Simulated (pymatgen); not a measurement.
# MgRh₂O₄ seen with X-rays and with neutrons

MgRh₂O₄, cubic, space group Fd3̄m (No. 227), a = 8.530 Å. The two patterns below are simulations from the same structure, for X-rays of 1.2398 Å and neutrons of 1.909 Å (without magnetic scattering). The axis Q = 4π sin θ/λ doesn’t depend on the wavelength, so lines of the same planes stand at the same place.

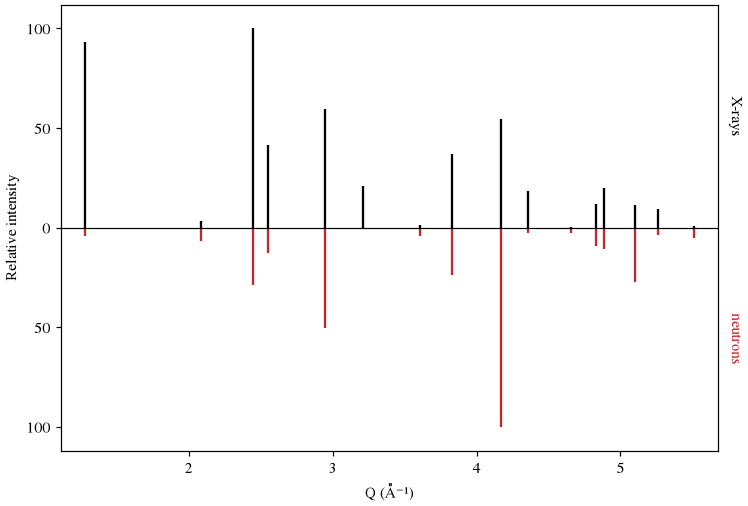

In the range that both cover, (311) (d = 2.572 Å) is the strongest line with X-rays and (440) (d = 1.508 Å) with neutrons. (440) goes from 55 % with X-rays to 100 % with neutrons. (111) goes from 93 % with X-rays to 4 % with neutrons. X-rays scatter from electrons, so Rh with 45 of them outweighs O with 8, and the atoms' scattering falls off towards high Q. Neutrons scatter from nuclei, without such a fall-off, and with scattering lengths that have nothing to do with the number of electrons: 5.9 fm for Rh, 5.4 fm for Mg and 5.8 fm for O. The X-ray pattern was computed with the atoms at rest, the neutron pattern with B factors of 0.4 to 0.8 Å². Both patterns are scaled to their strongest line in the range shown; lines under about 2 % are missing.

Wall times of the underlying runs (pymatgen, MgRh2O4), all on 1 thread of Arm Neoverse V1, shared host:

| run | wall time |
| --- | --- |
| X-ray powder pattern | 1.5 s |
| neutron powder pattern | 1.5 s |
